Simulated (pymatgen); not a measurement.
# Fe seen with X-rays and with neutrons

Fe, cubic, space group Im3̄m (No. 229), a = 2.886 Å. The two patterns below are simulations from the same structure, for Cu Kα radiation (1.5418 Å) and neutrons of 1.225 Å (without magnetic scattering). The axis d doesn’t depend on the wavelength, so lines of the same planes stand at the same place.

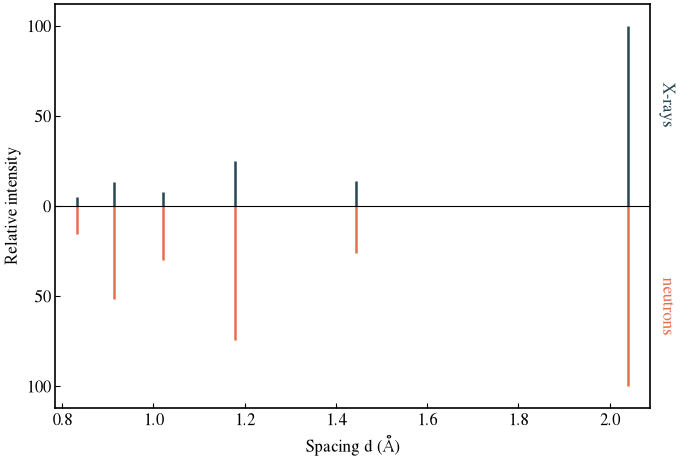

(110), at d = 2.041 Å, is the strongest line with both in the range shown. (211) goes from 25 % with X-rays to 74 % with neutrons. The X-ray pattern was computed with a B factor of 0.6 Å², the neutron pattern with the atoms at rest. Both patterns are scaled to their strongest line in the range shown; lines under about 0.5 % are missing.

Wall times of the underlying runs (pymatgen, Fe), all on 1 thread of Arm Neoverse N1, shared host:

| run | wall time |
| --- | --- |
| X-ray powder pattern | 3.3 s |
| neutron powder pattern | 2.9 s |
